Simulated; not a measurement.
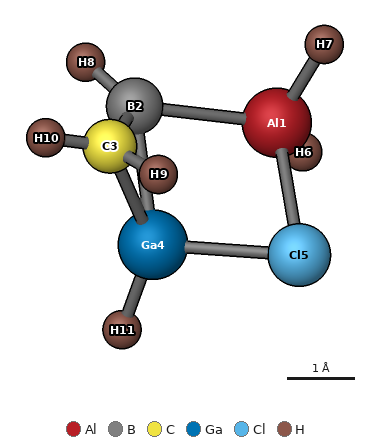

Fig. 1: The input geometry (ball-and-stick view, seen at a tilt; atoms are numbered from 1 in the order of the input). Sticks mark near contacts.

# CH$_{6}$AlBClGa: single-point calculation

System: CH$_{6}$AlBClGa, multiplicity 3.
Method: UKS wB97X-V/cc-pVTZ.

The geometry comes from this level: PBE0-D4/def2-TZVP.

### Input
```yaml
crystal:
  periodic: [false, false, false]
  atoms:
    - {symbol: Al, position_ang: [-1.067411, 1.372951, 0.192364]}
    - {symbol: B, position_ang: [-0.100313, -0.542757, 0.971136]}
    - {symbol: C, position_ang: [1.290487, -0.841054, 0.551254]}
    - {symbol: Ga, position_ang: [0.008284, -0.736568, -1.134283]}
    - {symbol: Cl, position_ang: [0.348850, 1.461283, -1.750534]}
    - {symbol: H, position_ang: [-2.527983, 1.435838, -0.421127]}
    - {symbol: H, position_ang: [-0.511620, 2.438765, 1.229356]}
    - {symbol: H, position_ang: [-0.717509, -1.214074, 1.745013]}
    - {symbol: H, position_ang: [1.919182, -0.120834, 0.012835]}
    - {symbol: H, position_ang: [1.873282, -1.678919, 0.927692]}
    - {symbol: H, position_ang: [-0.515258, -1.574631, -2.323697]}
basis:
  gaussian: {orbitals: cc-pVTZ}
magnetization: {spin_polarized: true, initial_magnetization: 2}
hamiltonian: {xc: {name: wB97X-V}}
```

Launch command:
```bash
dft run in.yaml --threads 4 --pin off --events-out ev --progress --plain --max-ram 10444MiB
```

### The program's output
```
Functional definition: wB97X-V
  name "wB97X-V"
  cite "Mardirossian & Head-Gordon, Phys. Chem. Chem. Phys. 16, 9904 (2014) doi:10.1039/C3CP54374A"
  cite "Becke, J. Chem. Phys. 107, 8554 (1997) doi:10.1063/1.475007"
  cite "Vydrov & Van Voorhis, J. Chem. Phys. 133, 244103 (2010) doi:10.1063/1.3521275"
  parameter omega = 0.3/bohr
  parameter cx = 0.167
  parameter cx1 = 0.603
  parameter cx2 = 1.194
  parameter css0 = 0.556
  parameter css1 = -0.257
  parameter cos0 = 1.219
  parameter cos1 = -1.850
  parameter b = 6.0
  parameter c = 0.01
  exchange = spin_sum(e_x_unif_sr(omega)*poly(b97_u_x, 1 - cx, cx1, cx2)) + cx*exact_x_sr(omega) + exact_x_lr(omega)
  correlation = spin_sum(e_c_pw_same_spin*poly(b97_u_same, css0, css1))
      + integral(e_c_pw_opposite_spin*poly(b97_u_opposite, cos0, cos1)) + vv10(b, c)
1698 factors; their error is unknown
389 factors; integrals over basis functions are off by at most 8.3e-6 eV
mean field evaluation 1: about -73295.0930 eV, gradient 3.3e1 eV
mean field evaluation 2: about -73296.0884 eV, gradient 3.0e1 eV
mean field evaluation 4: about -73300.5062 eV, gradient 1.1e0 eV
mean field evaluation 8: about -73300.5474 eV, gradient 2.1e-1 eV
mean field evaluation 16: about -73300.7294 eV, gradient 5.5e-3 eV
mean field -73300.72938650 eV, -2693.7521199349 hartree, gradient 1.5e-5 eV, S^2 2.007747; 2 other end points of the search recorded, 0 dependent functions left out
reference -73300.72938467 eV, -2693.7521198677 hartree; 40, 38 occupied and 215, 217 virtual orbitals, 1698 factors
Total energy: -73300.72938467 eV, -2693.7521198677 hartree
```

### Summary

- outcome: converged
- total energy: −73300.7294 eV
- ⟨S²⟩: 2.008
- SCF solution under orbital rotations: stable
- hardware: 4 threads of Arm Neoverse V2, 23 GiB of memory available, shared host
- wall time: 24 s (CPU time 93 s)
- peak memory: 1.5 GiB
